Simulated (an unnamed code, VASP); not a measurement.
# CuO (Tenorite) in two plane-wave programs, part 2 of 2

Aim: how closely do two programs agree when they are given the same cell, functional and k mesh?

VASP 6.6.1 and the unnamed code.

So far. Step 2 (VASP: band structure, LDA): The run ends at a pressure of -8.52 GPa, with forces up to 0.41 eV/Å.

## (4) Side by side

Known differences besides the PAW data sets themselves: the two LDA forms differ slightly; the data sets hold 50 valence electrons in the unnamed code (default PAW (the set named soft_2) files) and 34 in VASP; the cutoff is 420 eV in the unnamed code and 520 eV in VASP; the unnamed code makes its cores anew for this functional, VASP keeps those of its PBE data sets. Total energies have different zeros and are not compared.

Compared:

| quantity | unnamed code | VASP | difference |
| --- | --- | --- | --- |
| pressure (GPa) | -9.60 | -8.52 | -1.08 |

Forces (eV/Å; atoms numbered as in POSCAR):

| atom | unnamed code x, y, z | VASP x, y, z |
| --- | --- | --- |
| Cu1 | 0.000, 0.000, 0.000 | 0.000, 0.000, 0.000 |
| Cu2 | 0.000, 0.000, 0.000 | 0.000, 0.000, 0.000 |
| O3 | 0.000, 0.462, 0.000 | 0.000, 0.410, 0.000 |
| O4 | 0.000, -0.462, 0.000 | 0.000, -0.410, 0.000 |

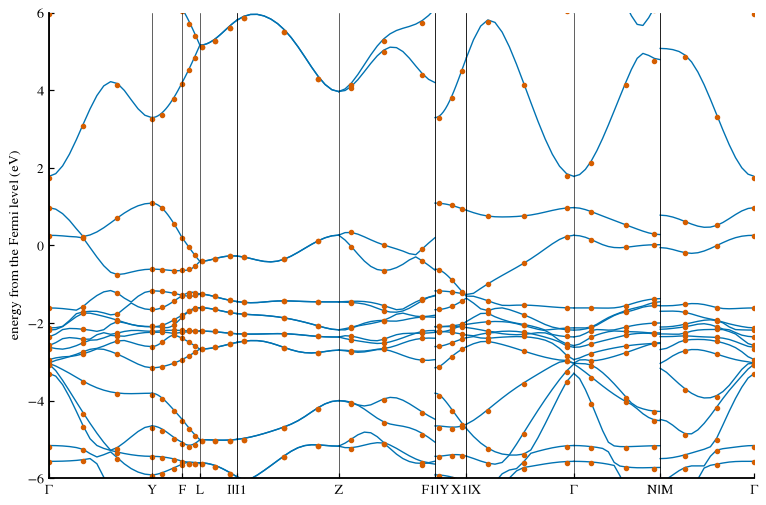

Bands from VASP (lines) and levels from the unnamed code (dots). Dots without a line are higher empty bands that the VASP plot leaves out.

The forces differ by 21 meV/Å r.m.s., which is 12.7 % of the r.m.s. force of 0.17 eV/Å (both taken over all components). Levels from 3 eV below to 2 eV above the Fermi level differ by 8 meV r.m.s. and 50 meV at most; each VASP level is matched to the nearest of the unnamed code, which flatters the figure a little. The unnamed code's pressure holds a Pulay correction of 0.94 GPa; VASP's holds none.

## (5) Further runs

The difference is large enough to ask for its cause, so further runs change the set-up of one program at a time, as the table lists.

| run | r.m.s. force difference (meV/Å) |
| --- | --- |
| as above | 21 |
| cores kept as stored, as VASP does, whose cores stay as stored | 20 |
| unnamed code's larger PAW set (cutoff 1050 eV) | 18 |
| norm-conserving potentials (cutoff 1252 eV) | 22 |

Wall times of the further runs, in the table's order: the unnamed code 1.1 s, the unnamed code 3.2 s and the unnamed code 2.6 s, on 2 threads of AMD EPYC 9R14 (Zen 4), shared host.

## (6) VASP: band structure, PBEsol

The same path points are solved in both programs, so levels can be compared one by one.

Input file INCAR:

```
SYSTEM = CuO
PREC = Accurate
ENCUT = 520
EDIFF = 1E-06
NELM = 100
ISMEAR = 0
SIGMA = 0.02
LREAL = .FALSE.
ALGO = Normal
GGA = PS
NBANDS = 31
LORBIT = 11
LWAVE = .FALSE.
LCHARG = .FALSE.
KPAR = 8
```

Input file POSCAR:

```
CuO
1.0
    2.3418500000     -1.7113000000      0.0000000000
    2.3418500000      1.7113000000      0.0000000000
   -0.8500274268      0.0000000000      5.0578693947
Cu O
2 2
Direct
    0.0000000000      0.5000000000      0.0000000000
    0.5000000000      0.0000000000      0.5000000000
    0.5816000000      0.4184000000      0.2500000000
    0.4184000000      0.5816000000      0.7500000000
```

Input file KPOINTS:

```
Automatic mesh
0
Gamma
5 5 3
0 0 0
```

Input file KPOINTS_OPT:

```
Line mode
16
Line-mode
Reciprocal
  0.00000000   0.00000000   0.00000000 GAMMA
 -0.50000000  -0.50000000   0.00000000 Y

 -0.50000000  -0.50000000   0.00000000 Y
 -0.52478477  -0.52478477   0.32750988 F

 -0.52478477  -0.52478477   0.32750988 F
 -0.50000000  -0.50000000   0.50000000 L

 -0.50000000  -0.50000000   0.50000000 L
 -0.63350759  -0.36649241   0.50000000 I

 -0.36649241   0.36649241   0.50000000 I1
  0.00000000   0.00000000   0.50000000 Z

  0.00000000   0.00000000   0.50000000 Z
 -0.47521523  -0.47521523   0.67249012 F1

 -0.50000000  -0.50000000   0.00000000 Y
 -0.61273163  -0.38726837   0.00000000 X1

 -0.38726837   0.38726837   0.00000000 X
  0.00000000   0.00000000   0.00000000 GAMMA

  0.00000000   0.00000000   0.00000000 GAMMA
 -0.50000000   0.00000000   0.00000000 N

 -0.50000000   0.00000000   0.50000000 M
  0.00000000   0.00000000   0.00000000 GAMMA
```

Potentials, in the order of the species: Cu and O (PBE family, release 64).

The run is started by

```sh
> mpirun -np 8 vasp_std
```

Numbers of over 12 decimals in the logs are rounded to 6 here.

The program printed:

```text
[banner, memory and clock lines left out]
running    8 mpi-ranks, on    1 nodes
[...]
[... a notice as in an earlier step ...]

 [... a notice as in an earlier step ...]

 LDA part: xc-table for (Slater+PW92), standard interpolation
 POSCAR, INCAR and KPOINTS ok, starting setup
[...]
entering main loop
       N       E                     dE             d eps       ncg     rms          rms(c)
DAV:   1     0.284006836583E+03    0.28401E+03   -0.15877E+04  1716   0.176E+03
DAV:   2     0.742751466064E+01   -0.27658E+03   -0.24816E+03  1509   0.359E+02
DAV:   3    -0.263820775633E+02   -0.33810E+02   -0.31267E+02  1754   0.124E+02
DAV:   4    -0.272903334231E+02   -0.90826E+00   -0.90472E+00  1724   0.231E+01
[...]
DAV:  12    -0.213250713964E+02    0.81698E-05   -0.17057E-04  1897   0.124E-01    0.236E-02
DAV:  13    -0.213250744819E+02   -0.30855E-05   -0.14913E-05  2280   0.517E-02    0.581E-03
DAV:  14    -0.213250740983E+02    0.38362E-06   -0.80315E-07  1167   0.112E-02
   1 F= -.21325074E+02 E0= -.21324561E+02  d E =-.102556E-02
 Start KPOINTS_OPT (optional k-point list driver)
k-point batch [1-24\160]
       N       E                     dE             ncg
DAV:   1     0.753206416644E+04   -0.17370E+05     1715
DAV:   2     0.116121482896E+04   -0.63708E+04     1537
DAV:   3     0.334863450552E+03   -0.82635E+03     1740
DAV:   4     0.312169338413E+03   -0.22694E+02     1708
DAV:   5     0.311828971668E+03   -0.34037E+00     1794
DAV:   6     0.311818761197E+03   -0.10210E-01     1744
DAV:   7     0.311818379308E+03   -0.38189E-03     1824
DAV:   8     0.311818361491E+03   -0.17817E-04     1539
DAV:   9     0.311818360778E+03   -0.71295E-06     1236
[...]
k-point batch [145-160\160]
       N       E                     dE             ncg
DAV:   1     0.136128579450E+05   -0.50670E+04     1185
DAV:   2     0.937987867940E+04   -0.42330E+04     1020
DAV:   3     0.883344504037E+04   -0.54643E+03     1146
DAV:   4     0.881848010678E+04   -0.14965E+02     1139
DAV:   5     0.881824422704E+04   -0.23588E+00     1162
DAV:   6     0.881823719196E+04   -0.70351E-02     1174
DAV:   7     0.881823690235E+04   -0.28961E-03     1223
DAV:   8     0.881823688946E+04   -0.12889E-04     1094
DAV:   9     0.881823688905E+04   -0.41297E-06      766
```

OUTCAR, selected parts (step 6):

```text
  Total       -0.6946579     -0.0642205     -0.8125486      0.0000000      0.0000000     -0.2237832
  in kB      -27.4535642     -2.5380590    -32.1127221      0.0000000      0.0000000     -8.8441319
  external PRESSURE =     -20.7014485 kB  Pullay stress =       0.0000000 kB

 POSITION                                       TOTAL-FORCE (eV/Angst)
 -----------------------------------------------------------------------------------
      1.17092      0.85565      0.00000        -0.000000      0.000000      0.000000
      0.74591     -0.85565      2.52893        -0.000000      0.000000      0.000000
      2.12934     -0.27928      1.26447        -0.000000      0.307627      0.000000
      1.70433      0.27928      3.79340         0.000000     -0.307627      0.000000
 -----------------------------------------------------------------------------------
    total drift:                                0.000000      0.000000     -0.000000

  FREE ENERGIE OF THE ION-ELECTRON SYSTEM (eV)
  ---------------------------------------------------
  free  energy   TOTEN  =       -21.3250740983 eV

  energy  without entropy=      -21.3240485429  energy(sigma->0) =      -21.32456132

[... 2 parts as in an earlier step ...]

[... 1 further part left out ...]
[key lines of the parts left out:]
E-fermi :   5.5119
```

The run ends at a pressure of -2.07 GPa, with forces up to 0.31 eV/Å.

## (7) the unnamed code: band structure, PBEsol

The same cell, functional, mesh and smearing now go to the unnamed code, which takes its cutoff from its data sets.

Input file input.yaml:

```yaml
crystal:
  lattice:
    - [2.34185, -1.7113, 0.0]
    - [2.34185, 1.7113, 0.0]
    - [-0.8500274268, 0.0, 5.0578693947]
  atoms:
    - { symbol: Cu, position: [0.0, 0.5, 0.0] }
    - { symbol: Cu, position: [0.5, 0.0, 0.5] }
    - { symbol: O, position: [0.5816, 0.4184, 0.25] }
    - { symbol: O, position: [0.4184, 0.5816, 0.75] }
hamiltonian:
  xc: pbesol
  pseudopotentials: { kind: paw }
kpoints:
  mp_grid: { grid: [5, 5, 3] }
  band_path:
    path:
      - [0.0, 0.0, 0.0]
      - [-0.16667, -0.16667, 0.0]
      - [-0.33333, -0.33333, 0.0]
      - [-0.5, -0.5, 0.0]
      - [-0.50826, -0.50826, 0.10917]
      - [-0.51818, -0.51818, 0.24017]
      - [-0.52478, -0.52478, 0.32751]
      - [-0.51487, -0.51487, 0.39651]
      - [-0.50661, -0.50661, 0.454]
      - [-0.5089, -0.4911, 0.5]
      - [-0.5534, -0.4466, 0.5]
      - [-0.60681, -0.39319, 0.5]
      - [-0.34206, 0.34206, 0.5]
      - [-0.19546, 0.19546, 0.5]
      - [-0.0733, 0.0733, 0.5]
      - [-0.06336, -0.06336, 0.523]
      - [-0.22177, -0.22177, 0.5805]
      - [-0.41185, -0.41185, 0.64949]
      - [-0.51503, -0.48497, 0.0]
      - [-0.56012, -0.43988, 0.0]
      - [-0.5977, -0.4023, 0.0]
      - [-0.30981, 0.30981, 0.0]
      - [-0.18073, 0.18073, 0.0]
      - [-0.02582, 0.02582, 0.0]
      - [-0.1, 0.0, 0.0]
      - [-0.3, 0.0, 0.0]
      - [-0.46667, 0.0, 0.0]
      - [-0.36667, 0.0, 0.36667]
      - [-0.2, 0.0, 0.2]
      - [0.0, 0.0, 0.0]
    npoints: 1
scf:
  occupations: { method: gaussian, width: 0.02 }
  n_extra_bands: 8
output:
  forces: true
  stress: true
  eigenvalues: true
```

The run is started by

```sh
> dft run input.yaml --threads 2 --pin off --max-ram 4608MiB --backend cpu --events-out ev --progress --plain --runs-dir out
```

The program printed:

```text
[...]
Crystal: 4 atoms, lattice volume = 40.540 Å³
Basis set: ecut = 420 eV, 787 PW (Γ), exchange–correlation on 40×40×72 points (8 copies of the dense FFT grid, shifted against one another)
Bands: 33, of which v1, the nominal top of the filled ones, is band 25 counted from 1 (24 counted from 0)
Symmetry: 4 space group operations
[...]
k-points: 24 of 75
[...]
k-point 0: bands = [... 21 lower, 9.8811, 9.9404, 10.4405, 12.2940, 13.0290, 13.7156, 17.9438, 20.1494, ... 4 higher]
  k-point 1: bands = [... 21 lower, 10.0693, 10.3466, 10.4789, 12.2142, 12.6307, 14.9664, 16.8030, 22.0252, ... 4 higher]
  k-point 2: bands = [... 21 lower, 10.1566, 10.1862, 10.4337, 12.0158, 12.7554, 15.0460, 19.2118, 19.4699, ... 4 higher]
  k-point 23: bands = [... 21 lower, 10.2820, 10.6843, 10.7541, 11.2722, 12.3438, 17.0758, 18.2495, 20.4148, ... 4 higher]
[key lines of the parts left out:]
SCF converged after 8 iterations
Free energy (F): -14296.396414 eV
Fermi energy:    12.050475 eV
P = ⅓ Tr σ = -2.7220 GPa (-27.220 kbar)
```

Run time: 1.1 s. Hardware: 2 threads of AMD EPYC 9R14 (Zen 4), shared host; peak memory 0.38 GiB; 1.9 s of CPU time.

## (8) Differences

What differs besides the data sets and the points named for the pairs above, as far as they apply: VASP leaves aspherical gradient terms in its spheres out (LASPH is not set), the unnamed code keeps them. Total energies have different zeros and are not compared.

Compared:

| quantity | unnamed code | VASP | difference |
| --- | --- | --- | --- |
| pressure (GPa) | -2.72 | -2.07 | -0.65 |

Forces (eV/Å; atoms numbered as in POSCAR):

| atom | unnamed code x, y, z | VASP x, y, z |
| --- | --- | --- |
| Cu1 | 0.000, 0.000, 0.000 | 0.000, 0.000, 0.000 |
| Cu2 | 0.000, 0.000, 0.000 | 0.000, 0.000, 0.000 |
| O3 | 0.000, 0.352, 0.000 | 0.000, 0.308, 0.000 |
| O4 | 0.000, -0.352, 0.000 | 0.000, -0.308, 0.000 |

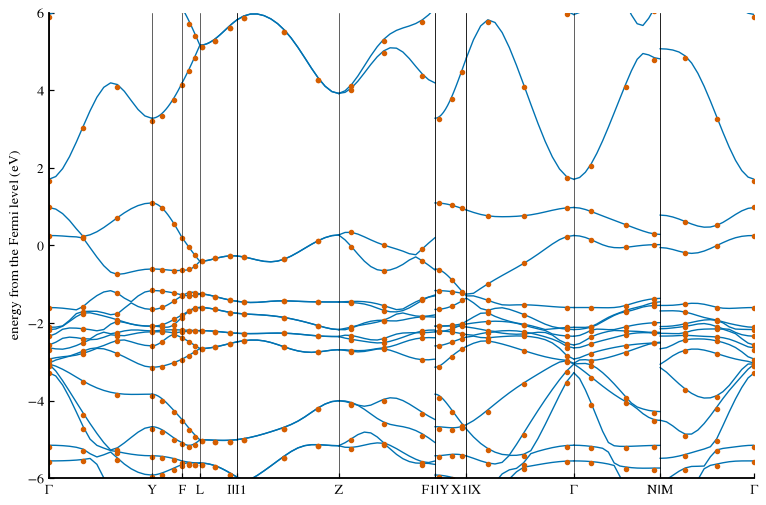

Bands from VASP (lines) and levels from the unnamed code (dots). Dots without a line are higher empty bands that the VASP plot leaves out.

The forces differ by 18 meV/Å r.m.s., which is 14.4 % of the r.m.s. force of 0.13 eV/Å (both taken over all components). Levels from 3 eV below to 2 eV above the Fermi level differ by 10 meV r.m.s. and 46 meV at most; each VASP level is matched to the nearest of the unnamed code, which flatters the figure a little. The unnamed code's pressure holds a Pulay correction of 0.75 GPa; VASP's holds none.

## (9) Looking for the cause

The difference is large enough to ask for its cause, so further runs change the set-up of one program at a time, as the table lists.

| run | r.m.s. force difference (meV/Å) |
| --- | --- |
| as above | 18 |
| cores kept as stored, as VASP does, whose cores stay as stored | 17 |
| unnamed code's larger PAW set (cutoff 1050 eV) | 17 |
| norm-conserving potentials (cutoff 1252 eV) | 21 |

Wall times of the further runs, in the table's order: the unnamed code 1 s, the unnamed code 3.2 s and the unnamed code 2.7 s, on 2 threads of AMD EPYC 9R14 (Zen 4), shared host.

## (10) the unnamed code: band structure, r2SCAN

The same path points are solved in both programs, so levels can be compared one by one.

input.yaml, as its differences from that of step 7:

```diff
@@ -11,3 +11,3 @@
 hamiltonian:
-  xc: pbesol
+  xc: r2scan
   pseudopotentials: { kind: paw }
```

The program printed:

```text
[...]
Crystal: 4 atoms, lattice volume = 40.540 Å³
Basis set: ecut = 500 eV, 1031 PW (Γ), exchange–correlation on 96×96×160 points (64 copies of the dense FFT grid, shifted against one another)
Bands: 33, of which v1, the nominal top of the filled ones, is band 25 counted from 1 (24 counted from 0)
Symmetry: 4 space group operations
[...]
k-points: 24 of 75
[...]
k-point 0: bands = [... 21 lower, 9.6351, 9.7101, 10.1713, 12.2404, 13.0238, 14.0715, 18.5592, 20.7394, ... 4 higher]
  k-point 1: bands = [... 21 lower, 9.8210, 10.1157, 10.2641, 12.1819, 12.6252, 15.3409, 17.2823, 22.7167, ... 4 higher]
  k-point 2: bands = [... 21 lower, 9.9277, 9.9726, 10.1762, 11.9715, 12.7486, 15.4457, 19.7590, 20.1107, ... 4 higher]
  k-point 23: bands = [... 21 lower, 10.0671, 10.4742, 10.5356, 11.2579, 12.3482, 17.5549, 18.7649, 21.0453, ... 4 higher]
[key lines of the parts left out:]
SCF converged after 9 iterations
Free energy (F): -14397.164248 eV
Fermi energy:    12.035525 eV
P = ⅓ Tr σ = -1.2920 GPa (-12.920 kbar)
```

Wall time 2.1 s (2 threads); peak memory 0.48 GiB.

## (11) VASP: band structure, r2SCAN

The same cell, functional, mesh and smearing now go to VASP, with its own data sets and cutoff.

INCAR, as its differences from that of step 6:

```diff
@@ -9,3 +9,4 @@
 ALGO = Normal
-GGA = PS
+METAGGA = R2SCAN
+LASPH = .TRUE.
 NBANDS = 31
```

POSCAR is that of step 6.

KPOINTS is that of step 6.

KPOINTS_OPT is that of step 6.

The run is started by

```sh
> mpirun -np 8 vasp_std
```

The program printed:

```text
[banner, memory and clock lines left out]
running    8 mpi-ranks, on    1 nodes
[...]
[... a notice as in an earlier step ...]

 [... a notice as in an earlier step ...]

 LDA part: xc-table for (None), standard interpolation
 POSCAR, INCAR and KPOINTS ok, starting setup
[...]
entering main loop
       N       E                     dE             d eps       ncg     rms          rms(c)
DAV:   1     0.270439449027E+03    0.27044E+03   -0.16288E+04  1716   0.181E+03
DAV:   2    -0.137891004264E+02   -0.28423E+03   -0.25530E+03  1509   0.369E+02
DAV:   3    -0.489762768498E+02   -0.35187E+02   -0.32568E+02  1740   0.128E+02
DAV:   4    -0.499407394077E+02   -0.96446E+00   -0.96039E+00  1738   0.240E+01
[...]
DAV:  12    -0.363644803941E+02   -0.51211E-04   -0.14265E-04  2271   0.175E-01    0.152E-02
DAV:  13    -0.363644884793E+02   -0.80852E-05   -0.13991E-05  2337   0.542E-02    0.271E-03
DAV:  14    -0.363644888173E+02   -0.33801E-06   -0.10748E-06  1066   0.930E-03
   1 F= -.36364489E+02 E0= -.36364174E+02  d E =-.630425E-03
 Start KPOINTS_OPT (optional k-point list driver)
k-point batch [1-24\160]
       N       E                     dE             ncg
DAV:   1     0.753818764224E+04   -0.17364E+05     1707
DAV:   2     0.924467989924E+03   -0.66137E+04     1530
DAV:   3     0.639884633701E+02   -0.86048E+03     1754
DAV:   4     0.404299762460E+02   -0.23558E+02     1699
[...]
DAV:   8     0.400226476461E+02   -0.33058E-04     1595
DAV:   9     0.400226460656E+02   -0.15805E-05     1230
DAV:  10     0.400226457974E+02   -0.26822E-06      989
[...]
k-point batch [145-160\160]
       N       E                     dE             ncg
DAV:   1     0.136072301559E+05   -0.50726E+04     1185
DAV:   2     0.922008753078E+04   -0.43871E+04     1013
DAV:   3     0.865579275707E+04   -0.56429E+03     1146
DAV:   4     0.864030315975E+04   -0.15490E+02     1125
DAV:   5     0.864004269136E+04   -0.26047E+00     1170
DAV:   6     0.864003386167E+04   -0.88297E-02     1188
DAV:   7     0.864003346640E+04   -0.39526E-03     1197
DAV:   8     0.864003344744E+04   -0.18964E-04     1086
DAV:   9     0.864003344678E+04   -0.66111E-06      788
```

OUTCAR, selected parts (step 11):

```text
  Total       -0.2286001      0.2186774     -0.2078986      0.0000000      0.0000000     -0.2354562
  in kB       -9.0345004      8.6423472     -8.2163570      0.0000000      0.0000000     -9.3054595
  external PRESSURE =      -2.8695034 kB  Pullay stress =       0.0000000 kB

 POSITION                                       TOTAL-FORCE (eV/Angst)
 -----------------------------------------------------------------------------------
      1.17092      0.85565      0.00000        -0.000000     -0.000000      0.000000
      0.74591     -0.85565      2.52893        -0.000000      0.000000      0.000000
      2.12934     -0.27928      1.26447        -0.000000      0.240597      0.000000
      1.70433      0.27928      3.79340         0.000000     -0.240597      0.000000
 -----------------------------------------------------------------------------------
    total drift:                                0.000000      0.000000     -0.000000

  FREE ENERGIE OF THE ION-ELECTRON SYSTEM (eV)
  ---------------------------------------------------
  free  energy   TOTEN  =       -36.3644888173 eV

  energy  without entropy=      -36.3638583920  energy(sigma->0) =      -36.36417360

[... 2 parts as in an earlier step ...]

[... 1 further part left out ...]
[key lines of the parts left out:]
E-fermi :   5.5083
```

The run ends at a pressure of -0.29 GPa, with forces up to 0.24 eV/Å.

## (12) Side by side

What differs besides the data sets and the points named for the pairs above, as far as they apply: VASP keeps PBE cores, the unnamed code makes them for the functional; the cutoff is 500 eV in the unnamed code and 520 eV in VASP. Total energies have different zeros and are not compared.

Compared:

| quantity | unnamed code | VASP | difference |
| --- | --- | --- | --- |
| pressure (GPa) | -1.29 | -0.29 | -1.01 |

Forces (eV/Å; atoms numbered as in POSCAR):

| atom | unnamed code x, y, z | VASP x, y, z |
| --- | --- | --- |
| Cu1 | 0.000, 0.000, 0.000 | 0.000, 0.000, 0.000 |
| Cu2 | 0.000, 0.000, 0.000 | 0.000, 0.000, 0.000 |
| O3 | 0.000, 0.284, 0.000 | 0.000, 0.241, 0.000 |
| O4 | 0.000, -0.284, 0.000 | 0.000, -0.241, 0.000 |

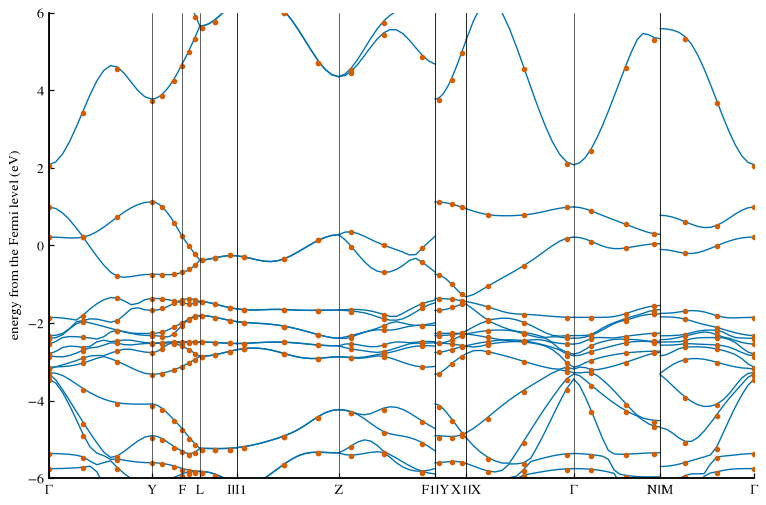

Bands from VASP (lines) and levels from the unnamed code (dots). Dots without a line are higher empty bands that the VASP plot leaves out.

The forces differ by 18 meV/Å r.m.s., which is 18.2 % of the r.m.s. force of 0.10 eV/Å (both taken over all components). Levels from 3 eV below to 2 eV above the Fermi level differ by 9 meV r.m.s. and 35 meV at most; each VASP level is matched to the nearest of the unnamed code, which flatters the figure a little. The unnamed code's pressure holds a Pulay correction of 0.15 GPa; VASP's holds none.

## (13) Further runs

The difference is large enough to ask for its cause, so further runs change the set-up of one program at a time, as the table lists.

| run | r.m.s. force difference (meV/Å) |
| --- | --- |
| as above | 18 |
| cores kept as stored, as VASP does | 18 |
| unnamed code's larger PAW set (cutoff 1050 eV) | 17 |
| norm-conserving potentials (cutoff 1450 eV) | 13 |

Wall times of the further runs, in the table's order: the unnamed code 2.2 s, the unnamed code 5.6 s and the unnamed code 7.4 s, on 2 threads of AMD EPYC 9R14 (Zen 4), shared host.

## (14) What came out

```json
{"r.m.s. force difference (band structure, LDA)": "21 meV/Å", "difference in pressure (band structure, LDA)": "-1.1 GPa", "r.m.s. force difference (band structure, PBEsol)": "18 meV/Å", "difference in pressure (band structure, PBEsol)": "-0.65 GPa", "r.m.s. force difference (band structure, r2SCAN)": "18 meV/Å", "difference in pressure (band structure, r2SCAN)": "-1.0 GPa"}
```

**Reading.** The r.m.s. force difference is 21 meV/Å (band structure, LDA), beyond the 12 meV/Å picked in this series as the mark of a large difference. Also far apart in the band structure, LDA pair: the difference in pressure, -1.1 GPa. For band structure, LDA: no further run halves the r.m.s. force difference; only the unnamed code's side was varied, and the unnamed code's runs with other potentials lie closer to each other than to VASP, which for this quantity points to VASP's side; this was not tested here. For band structure, PBEsol: no further run halves the r.m.s. force difference; only the unnamed code's side was varied, and the unnamed code's runs with other potentials lie closer to each other than to VASP, which for this quantity points to VASP's side; this was not tested here. Also far apart in the band structure, r2SCAN pair: the difference in pressure, -1.0 GPa. For band structure, r2SCAN: no further run halves the r.m.s. force difference; only the unnamed code's side was varied, and the unnamed code's runs with other potentials lie closer to each other than to VASP, which for this quantity points to VASP's side; this was not tested here. 3 further runs on this material are not shown. Differences of this kind measure data sets and numerical settings, not the functional's error against experiment.

[Lines on the potential files, build, host, timing and source positions are cut from VASP's logs without a mark.]

[Logs are printed without paths, hosts, clocks, repeated set-up lines and the standing remarks that a program may print on its own settings, such as how far it seeks lower states.]

[Hosts, paths, dates, database ids (printed as entryN), source tags and the programs' standing remarks are cut or masked in the printed files.]
